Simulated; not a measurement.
# Surface and inner atoms of Ag: density of states

A free-standing slab of Ag with (111) faces, 6 atomic layers thick. Calculated with the PBEsol functional (a plane-wave cutoff of 420 eV and 18 × 18 × 1 k-points). Curves are smoothed (Gaussian, σ = 0.15 eV).

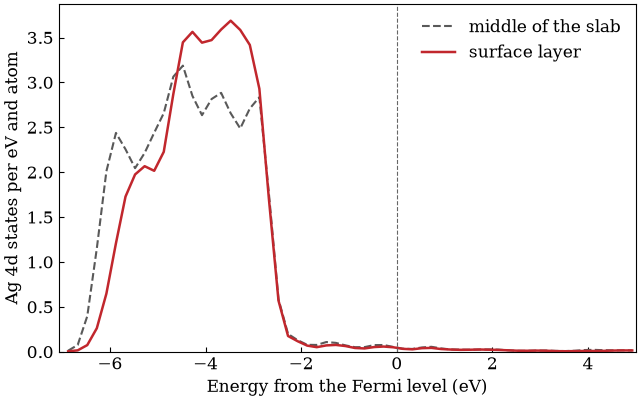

In the range drawn the filled Ag 4d states of a surface atom lie at −4.08 eV on average, those of an atom in the middle of the slab at −4.32 eV. At the Fermi level the two are alike to within a tenth.

So thin a slab has no true bulk in its middle.

Run time: 6.2 s on 8 threads of AMD EPYC 7B13 (Zen 3), shared host (SCF, states at listed k-points and DOS, PBEsol, Ag, 6 atoms, k-mesh 18×18×1, cutoff 420 eV).
